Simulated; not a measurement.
**Geometry relaxation of Co3Sn2S2**

System: Co3Sn2S2 (7 atoms in the cell).
Method: DFT PBE, scalar-relativistic, plane waves, PAW, spin-polarised.

The structure derives from an entry of the Crystallography Open Database. Figures and captions count atoms from 1; the log counts them from 0 in places.

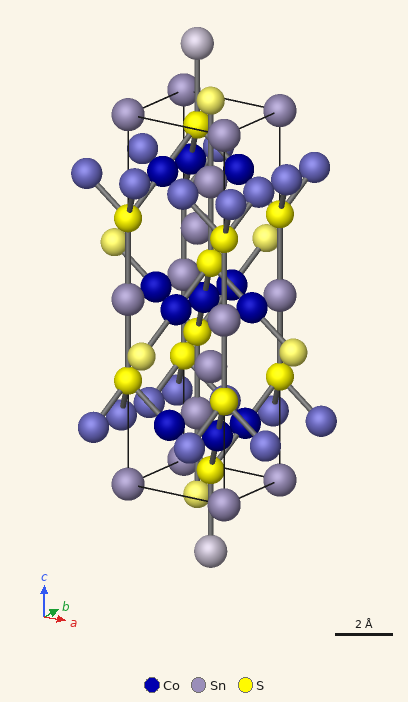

*The starting structure (ball-and-stick view of the cell 3 times as large as that of the calculation, set on its symmetry axes, seen slightly off an axis; neighbours outside the cell are drawn fainter).*

Key numbers:

- outcome: converged
- space group (tolerance 0.01 Å): R-3m (166)
- electrons treated: 91
- free energy: −29233.4042 eV
- Fermi energy: 13.822 eV
- gap on the k-point mesh: none (metallic)
- net moment of the cell: 1.00 μB
- integrated absolute moment: 1.29 μB
- pressure: 0.00 GPa
- final volume: 110.46 Å³
- largest force (length of the vector) at the end: under 0.001 eV/Å
- final cell: a = 5.380 Å, b = 5.380 Å, c = 5.380 Å, α = 60.14°, β = 60.14°, γ = 60.14°
- hardware: 4 threads of Arm Neoverse N1, 60 GiB of memory available, shared host
- wall time: 41 s (CPU time 2.5 min)
- peak memory: 0.87 GiB

Notes:

Warnings of the run: the SCF threshold is looser than advised for the printed stress.

Input file:
```yaml
crystal:
  lattice:
    - [2.6956319097, 1.5563238087, 4.388292159]
    - [-2.6956319097, 1.5563238087, 4.388292159]
    - [0.0, -3.1126476174, 4.388292159]
  atoms:
    - { symbol: Co, position: [0.0, 0.0, 0.5], spin: 0.39 }
    - { symbol: Co, position: [0.5, 0.0, 0.0], spin: 0.39 }
    - { symbol: Co, position: [0.0, 0.5, 0.0], spin: 0.39 }
    - { symbol: Sn, position: [0.5, 0.5, 0.5] }
    - { symbol: Sn, position: [0.0, 0.0, 0.0] }
    - { symbol: S, position: [0.2803836252, 0.2803836252, 0.2803836252] }
    - { symbol: S, position: [0.7196163748, 0.7196163748, 0.7196163748] }
basis:
  ecutwfc: 420
  ecutrho_ratio: 4
kpoints:
  mp_grid: { grid: [8, 8, 8] }
hamiltonian:
  xc: pbe
scf:
  occupations: { method: gaussian, width: 0.05 }
  lower_state_search: "off"
output:
  forces: true
  stress: true
  eigenvalues: true
  populations: true
magnetization:
  spin_polarized: true
relax:
  f_tol: 0.001
  max_steps: 40
checkpoint:
  read: start.run
  write: ck
  compress: false
  write_wavefunctions: false
  write_every: 100000
```

Run as:
```bash
dft run input.yaml --threads 4 --pin off --max-ram 10240MiB --backend cpu --events-out ev --progress --plain --runs-dir out
```

The program's output:
```
Warning: checkpoint.read: spin seed differs: saved 1c0c9e43f67b…, current fbf49e60acee…; the loaded state replaces the seed-built initial guess (but the starting_ns of a DFT+U solve that opens without the state's occupation matrices), so the run may converge into the producing seed's basin, or, where the symmetry group that follows from this deck's starting moments and starting_ns does not hold the saved magnetisation, lose that magnetisation at its first build. Where atoms have moved since the state was saved, this difference can also decide whether moments are moved with them. A self-consistent run of this deck without the state starts from its starting moments and, under a DFT+U term, its starting_ns
Warning: output.stress: scf.convergence.dr2_threshold = 1e-9 eV (the default of a walk held to its f_tol) is looser than the 7e-10 eV advised for a printed stress (1e-10 eV for each atom of the cell: 7). What an SCF threshold leaves in a stress goes as its square root, and in the free energy as the threshold itself, and one threshold admits the most on a small cell: of the crystals measured, under no hybrid functional and no lock of the moments, on runs that ended without the residual-converged pass, on stresses that held no estimate of that error, the worst erred by over 100 MPa in a component at 1e-7 eV an atom and by under 5 at 1e-10. Every solve of this run answers to scf.convergence.dr2_threshold, and the tensor of one is reported: a single SCF on the reported geometry and on this run's grids (its basis.xc_grid and basis.ecutrho_ratio typed), with scf.convergence.dr2_threshold at 7e-10 eV or tighter, prints it and tightens no other solve. Else set scf.convergence.dr2_threshold to 7e-10 eV or tighter. The threshold is an SCF's pass mark: one that does not reach it within its budget of iterations ends unconverged, or closes short of it on a stop that the run arms, and scf.convergence.dr2_threshold's page says what that costs each kind of run
Engine: dft, aarch64-unknown-linux-gnu
Pseudopotentials: kind: paw
Pseudopotential: Co, paw, valence charge 17, recommended cutoff 420 eV (normal), Co.paw
Pseudopotential: Sn, paw, valence charge 14, recommended cutoff 420 eV (normal), Sn.paw
Pseudopotential: S, paw, valence charge 6, recommended cutoff 420 eV (normal), S.paw
Functional definition: PBE
  parameter kappa = 0.804
  parameter beta = 0.06672455060314922
  exchange = pbe_x(kappa = kappa, mu = beta*pi^2/3)
  correlation = pbe_c(beta = beta)
Crystal: 7 atoms, lattice volume = 110.461 Å³
Basis set: ecut = 420 eV, 2109 PW (Γ), exchange–correlation on 72×72×72 points (8 copies of the dense FFT grid, shifted against one another)
Bands: 56, of which v1, the nominal top of the filled ones, is band 46 counted from 1 (45 counted from 0)
Symmetry: 12 space group operations
Space group: R-3m (ITA 166), of the structure as read, at distance tolerance 4.8e-5 Å
Magnetic group: BNS 166.97 (UNI 1327), of the structure as read, at distance tolerance 4.8e-5 Å
k-points: 65 of 512
Non-local potential: Co, projectors of the file, l = 0: 3, l = 1: 2, l = 2: 3, l = 3: 1
Non-local potential: Sn, projectors of the file, l = 0: 2, l = 1: 2, l = 2: 2, l = 3: 2
Non-local potential: S, projectors of the file, l = 0: 2, l = 1: 2, l = 2: 2
PAW form: soft (Blöchl's): semilocal exchange-correlation on the pseudo side does not see the compensation charge
PAW one-centre angular grid: Co, 590 points (default); XC on 64 Gauss nodes
PAW one-centre angular grid: Sn, 590 points (default); XC on 64 Gauss nodes
PAW one-centre angular grid: S, 110 points (default); XC on 64 Gauss nodes
Initial density: read from a saved state, or passed on in memory by an earlier SCF of this step, an earlier step, the calling program or the single point that the run made first
Stability of the state it starts from, as read at its close in the collinear treatment: not read negative (Ritz values of 1 − χ₀K, real part plus size of imaginary part, from 0.80 to 1.0, by its mixing steps under the symmetry group of the SCF that read it); its run was given moments
Starting moments: Σ|m| = 1.17 μB on 3 of 7 sites; this step starts from the density that it was given
Initial wavefunctions: pseudopotential atomic-orbital guess
Functional: x = pbe(κ = 0.804, μ = 0.2195149727645171), c = pbe(β = 0.06672455060314922)
iter 1 solved again at ethr=3.60e-7 eV; its pass at ethr=3.10e-3 eV (dr2=3.28e-4 eV) is discarded
SCF iter   1: F=—  HF=-29233.404163 eV  |F-HF|=—  |Δ(HF+E_count)|=         —  Δρ=3.70e-7 (↑3.70e-7 ↓3.59e-7)  dr2=3.56e-10  dr2_m=1.06e-12  M=1.000 μB ∫|m|=1.291 μB  β_m=0.30  ethr=3.60e-7  ⟨swp⟩=3.0  Hψ=46711  notcnv=0
eigensolver tolerance schedule: the retry pair's looser diagonalisation over-reported the residual by 921911.57 of it (diagonalisation noise at an unbounded share of the residual, at the tolerance the schedule requests for it); recorded, not acted on — ethr = c·dr2/N_el stays at c = 1.0e-1
preconditioner: auto → Kerker (q_TF=auto, 2.642 Å⁻¹)  [metal: Δε(μ)=0.014 eV  Ē_g=12.588 eV  σ=0.050 eV  W_gap=0.16  n_scr=26 (ndim 8)  ℏωp=28.9 eV  f_vac=0.000  D(μ)=1.89/eV (n_scr^D=14)]
spin=Collinear: Kerker preconditioning applied to the charge; magnetization (m = ρ↑ − ρ↓) channel mixes plain (no charge-response kernel on spin).
SCF iter   2: F=—  HF=-29233.404165 eV  |F-HF|=—  |Δ(HF+E_count)|=   2.12e-6  Δρ=3.97e-7 (↑3.97e-7 ↓3.92e-7)  dr2=4.38e-10  dr2_m=6.88e-14  M=1.000 μB ∫|m|=1.291 μB  β_m=0.30  ethr=1.00e-12  ⟨swp⟩=7.4  Hψ=30937  notcnv=0
SCF iter   3: F=-29233.404165 eV  HF=-29233.404165 eV  |F-HF|=3.64e-11  |Δ(HF+E_count)|=  3.64e-11  Δρ=1.27e-7 (↑1.27e-7 ↓1.26e-7)  dr2=4.01e-11  dr2_m=4.03e-14  M=1.000 μB ∫|m|=1.291 μB  ethr=1.00e-12  ⟨swp⟩=1.0  Hψ=15108  notcnv=0
SCF 1 converged in 3 iterations: F = -29233.404165 eV  dr2 = 4.01e-11
  greatest PAW one-centre occupation: 1.001 electrons in one spin orbital (limit 2), on the Co atom at site 2 (counted from 0), in its partial waves of l = 1
relax step   1: F+E_penalty+E_count = -29233.40416529 eV  Δ(F+E_penalty+E_count) = +0.000e0 eV  max|allowed force component| = 2.483e-4 eV/Å  Δτ_max = 0.0000 Å  (3 SCF iters, dr2 threshold 1.00e-7 eV, accepted)
Initial density: handed on by an earlier stage of this run
Initial wavefunctions: those handed on with the density
iter 1 solved again at ethr=1.00e-12 eV; its pass at ethr=3.10e-3 eV (dr2=4.06e-11 eV) is discarded
SCF iter   1: F=—  HF=-29233.404165 eV  |F-HF|=—  |Δ(HF+E_count)|=         —  Δρ=1.26e-7 (↑1.26e-7 ↓1.25e-7)  dr2=3.92e-11  dr2_m=4.01e-14  M=1.000 μB ∫|m|=1.291 μB  β_m=0.30  ethr=1.00e-12  ⟨swp⟩=2.0  Hψ=21947  notcnv=0
spin=Collinear: Kerker preconditioning applied to the charge; magnetization (m = ρ↑ − ρ↓) channel mixes plain (no charge-response kernel on spin).
SCF iter   2: F=-29233.404165 eV  HF=-29233.404165 eV  |F-HF|=7.28e-12  |Δ(HF+E_count)|=  1.46e-11  Δρ=5.01e-8 (↑5.01e-8 ↓4.97e-8)  dr2=1.23e-11  dr2_m=3.42e-14  M=1.000 μB ∫|m|=1.291 μB  ethr=1.00e-12  ⟨swp⟩=2.9  Hψ=15410  notcnv=0
SCF 2 converged in 2 iterations: F = -29233.404165 eV  dr2 = 1.23e-11
  greatest PAW one-centre occupation: 1.001 electrons in one spin orbital (limit 2), on the Co atom at site 0 (counted from 0), in its partial waves of l = 1
relax step   2: F+E_penalty+E_count = -29233.40416529 eV  Δ(F+E_penalty+E_count) = -1.455e-11 eV  max|allowed force component| = 2.488e-4 eV/Å  Δτ_max = 0.0000 Å  (2 SCF iters, accepted)
SCF converged after 2 iterations
Magnetization: 1.0000 μB (46.0000 up, 45.0000 down)
Absolute magnetization: 1.2884 μB (∫|ρ↑−ρ↓|, with the PAW one-centre terms)
Spin contamination: 0.0300 ħ² per cell (⟨S²⟩ above its minimum at these occupations)
Per-site moments (μB) at R_I (Å): [(0.3583049330872223, 0.8907862307406521), (0.3583049330872222, 0.8907862307406519), (0.3583049330872228, 0.8907862307406519), (-0.004123549979927312, 1.1119481627507353), (-0.011948446493164394, 1.1096495975864742), (0.005042450445135699, 0.8907862307406519), (0.005042450445135782, 0.8907862307406521)]
Free energy (F): -29233.404165 eV
Harris-Foulkes:  -29233.404165 eV  (|F-HF|=7.28e-12)
Internal energy: -29233.401801 eV  (E = F + TS)
E sigma→0 (E₀):  -29233.402983 eV
Entropy (-TS):   -0.002364 eV (-0.338 meV/atom)
Fermi energy:    13.822286 eV
--- Per-component energies (eV) ---
  E_band       = -987.866019
  E_kinetic    = 1958.173043
  E_local      = -13514.581361  (includes V_loc(G=0)·N_el)
  E_nonlocal   = 1367.875488
  E_hartree    = 6196.070787
  E_xc         = -1437.537657
  E_vxc        = -984.880864  (∫ρ·V_xc dr)
  E_paw        = -14030.659384  (= ΣΔE_a)
  E_vpaw       = -2206.593708  (= ΣTr[D̂ρ^β])
  E_aug_tail   = 0.000250  (compensation charges beyond the density's cutoff)
  E_ewald      = -9772.742968
  E_smearing   = -0.002364  (= −TS)
  E_closure    = -0.000000  (closes the sum)
  Σ components = -29233.404165   (vs F -29233.404165, Δ=0.00e0)
--- Forces (eV/Å), atoms counted from 1 ---
  atom   1  Co    -0.00000000    -0.00000000    -0.00000000
  atom   2  Co    -0.00000000    -0.00000000     0.00000000
  atom   3  Co    -0.00000000     0.00000000     0.00000000
  atom   4  Sn     0.00000000     0.00000000     0.00000000
  atom   5  Sn     0.00000000     0.00000000    -0.00000000
  atom   6  S      0.00000000     0.00000000     0.00024880
  atom   7  S      0.00000000    -0.00000000    -0.00024880
  max |Σ_I F_I| component: 1.39e-17 eV/Å
--- Stress (GPa, compression-positive) ---
        0.000233       0.000000      -0.000000
        0.000000       0.000233      -0.000000
       -0.000000      -0.000000       0.006556
  P = ⅓ Tr σ = 0.0023 GPa (0.023 kbar)
--- Band table (eV; the first three rows and the last of 130) ---
  k-point 0 ↑: bands = ["-81.2354", "-81.2253", "-81.2253", "-44.9356", "-44.8708", "-44.8708", "-44.4062", "-44.3870", "-44.3870", "-44.3538", "-44.3538", "-44.3377", "-7.8929", "-7.8929", "-7.8551", "-7.8193", "-7.8193", "-7.7678", "-7.7615", "-7.7615", "-7.6776", "-7.6776", "-1.3200", "0.4792", "5.3773", "7.1635", "7.6564", "7.7720", "7.7720", "9.0735", "9.8584", "9.8584", "11.0410", "11.0410", "11.0861", "11.2091", "11.2091", "11.5730", "11.9511", "11.9511", "12.3767", "12.3767", "12.8026", "12.8948", "12.8948", "13.4276", "13.8454", "13.8454", "13.9141", "14.4729", "17.1334", "17.1334", "17.6040", "17.6040", "17.8683", "22.2869"]
  k-point 1 ↑: bands = ["-81.2351", "-81.2257", "-81.2254", "-44.9333", "-44.8729", "-44.8707", "-44.4050", "-44.3868", "-44.3856", "-44.3555", "-44.3542", "-44.3389", "-7.8923", "-7.8920", "-7.8540", "-7.8175", "-7.8169", "-7.7677", "-7.7629", "-7.7628", "-7.6780", "-7.6772", "-1.2517", "0.4168", "5.3489", "6.9630", "7.6454", "7.7977", "7.8049", "9.0511", "9.6830", "9.9554", "10.8942", "10.9662", "11.0792", "11.1622", "11.2601", "11.7079", "11.9613", "12.0245", "12.4196", "12.4959", "12.7997", "12.9229", "12.9340", "13.4816", "13.8435", "13.9085", "14.2865", "14.5713", "16.8050", "16.9125", "17.5523", "18.0612", "18.2025", "21.9198"]
  k-point 2 ↑: bands = ["-81.2342", "-81.2267", "-81.2254", "-44.9270", "-44.8786", "-44.8705", "-44.4019", "-44.3859", "-44.3814", "-44.3604", "-44.3556", "-44.3419", "-7.8909", "-7.8899", "-7.8514", "-7.8126", "-7.8107", "-7.7678", "-7.7671", "-7.7662", "-7.6790", "-7.6761", "-1.0549", "0.2340", "5.2922", "6.4204", "7.6340", "7.8863", "8.1681", "8.9108", "9.2723", "10.0450", "10.7073", "10.8522", "10.9815", "11.1316", "11.3588", "11.8706", "12.0710", "12.1440", "12.5115", "12.6935", "12.7771", "12.9090", "13.0224", "13.6778", "13.7795", "14.1447", "14.6776", "15.3339", "16.4033", "16.6163", "17.4278", "18.9376", "19.0677", "21.1661"]
  k-point 64 ↓: bands = ["-80.7954", "-80.7851", "-80.7851", "-44.5019", "-44.4435", "-44.4435", "-44.0083", "-43.9676", "-43.9676", "-43.9125", "-43.9125", "-43.8832", "-7.8888", "-7.8888", "-7.8520", "-7.7996", "-7.7996", "-7.7735", "-7.7735", "-7.7680", "-7.6859", "-7.6859", "-0.4427", "-0.3029", "4.7231", "6.0825", "8.1157", "8.1157", "8.7044", "8.7044", "9.0668", "9.8371", "10.0386", "10.9933", "10.9933", "11.5883", "11.5883", "11.9692", "12.6556", "12.6556", "13.0083", "13.0927", "13.0927", "13.4264", "13.4264", "14.1233", "14.4918", "14.4918", "15.3358", "16.3313", "17.3589", "17.3589", "17.8515", "19.9360", "19.9761", "19.9761"]
--- Relaxed structure (2 steps of the walk, 2 accepted, 0 SCFs on fresh bases) ---
  F+E_penalty+E_count = -29233.40416529 eV   max|allowed force component| = 2.488e-4 eV/Å
  atoms:
    - { symbol: Co, position: [0.0, 0.0, 0.5] }
    - { symbol: Co, position: [0.5, -2.7755575615628914e-17, 2.7755575615628914e-17] }
    - { symbol: Co, position: [-2.7755575615628914e-17, 0.5, 2.7755575615628914e-17] }
    - { symbol: Sn, position: [0.5, 0.5, 0.5] }
    - { symbol: Sn, position: [0.0, 0.0, 0.0] }
    - { symbol: S, position: [0.2803836252, 0.2803836252, 0.2803836252] }
    - { symbol: S, position: [0.7196163748, 0.7196163748, 0.7196163748] }
--- Löwdin populations: 7 sites ---
  site symbol       q [e]    m [muB]
     0     Co     16.6000     0.3556
     1     Co     16.6000     0.3556
     2     Co     16.6000     0.3556
     3     Sn     14.0545    -0.0277
     4     Sn     14.0294    -0.0414
     5      S      6.1914     0.0205
     6      S      6.1914     0.0205
  spilling = 0.008057 (of n_electrons = 91.000000)
```

File populations.tsv:
```
# site	symbol	l	j	q_up	q_dn
# orbitals = lowdin
# n_electrons = 91.000000
# spilling = 0.008057
0	Co	0_3S	-	0.990317	0.990401
0	Co	0_4S	-	0.274613	0.276810
0	Co	1_3P	-	2.998070	2.998163
0	Co	2_3D	-	4.214830	3.856819
1	Co	0_3S	-	0.990317	0.990401
1	Co	0_4S	-	0.274613	0.276810
1	Co	1_3P	-	2.998070	2.998163
1	Co	2_3D	-	4.214830	3.856819
2	Co	0_3S	-	0.990317	0.990401
2	Co	0_4S	-	0.274613	0.276810
2	Co	1_3P	-	2.998070	2.998163
2	Co	2_3D	-	4.214830	3.856819
3	Sn	0_5S	-	0.803498	0.781320
3	Sn	1_5P	-	1.212430	1.262329
3	Sn	2_4D	-	4.997445	4.997453
4	Sn	0_5S	-	0.792824	0.785594
4	Sn	1_5P	-	1.203690	1.252210
4	Sn	2_4D	-	4.997508	4.997582
5	S	0_3S	-	0.877440	0.878780
5	S	1_3P	-	2.228524	2.206701
6	S	0_3S	-	0.877440	0.878780
6	S	1_3P	-	2.228524	2.206701
```

Trajectory as extended XYZ (Å, eV, eV/Å), 2 frames, from step=1 to step=2:
```
7
Lattice="2.6956 1.5563 4.3883 -2.6956 1.5563 4.3883 0.0000 -3.1126 4.3883" Properties=species:S:1:pos:R:3:forces:R:3 step=1 energy=-29233.40416
Co    0.0000   -1.5563    2.1941    0.0000   0.0000   0.0000
Co    1.3478    0.7782    2.1941    0.0000   0.0000   0.0000
Co   -1.3478    0.7782    2.1941    0.0000   0.0000   0.0000
Sn    0.0000    0.0000    6.5824    0.0000   0.0000   0.0000
Sn    0.0000    0.0000    0.0000    0.0000   0.0000   0.0000
S     0.0000    0.0000    3.6912    0.0000   0.0000   0.0002
S     0.0000    0.0000    9.4737    0.0000   0.0000  -0.0002
7
Lattice="2.6956 1.5563 4.3883 -2.6956 1.5563 4.3883 0.0000 -3.1126 4.3883" Properties=species:S:1:pos:R:3:forces:R:3 step=2 energy=-29233.40416
Co    0.0000   -1.5563    2.1941    0.0000   0.0000   0.0000
Co    1.3478    0.7782    2.1941    0.0000   0.0000   0.0000
Co   -1.3478    0.7782    2.1941    0.0000   0.0000   0.0000
Sn    0.0000    0.0000    6.5824    0.0000   0.0000   0.0000
Sn    0.0000    0.0000    0.0000    0.0000   0.0000   0.0000
S     0.0000    0.0000    3.6912    0.0000   0.0000   0.0002
S     0.0000    0.0000    9.4737    0.0000   0.0000  -0.0002
```

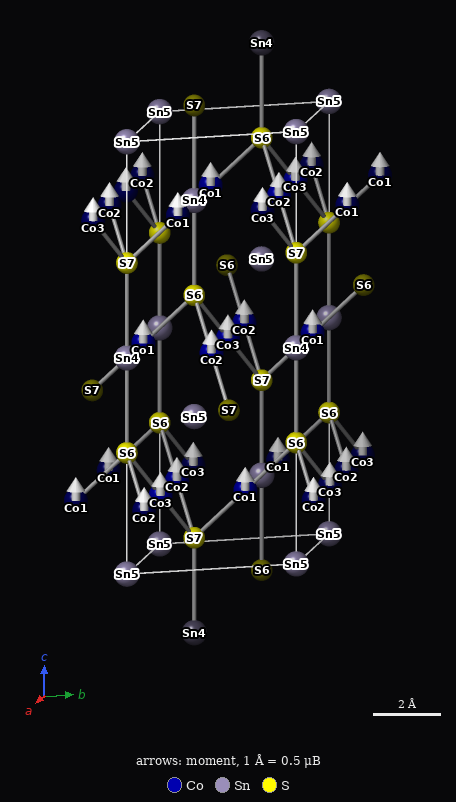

*Magnetic moments of the sites as white arrows (ball-and-stick view of the cell 3 times as large as that of the calculation, set on its symmetry axes, seen slightly off an axis; neighbours outside the cell are drawn fainter; atoms are numbered from 1 in the order of the input); small moments hardly show. The run is collinear, so the axis drawn is arbitrary.*

Site moments: all 3 Co atoms (0.36 μB). They are counted near the atoms and needn't add up to the moment of the cell.
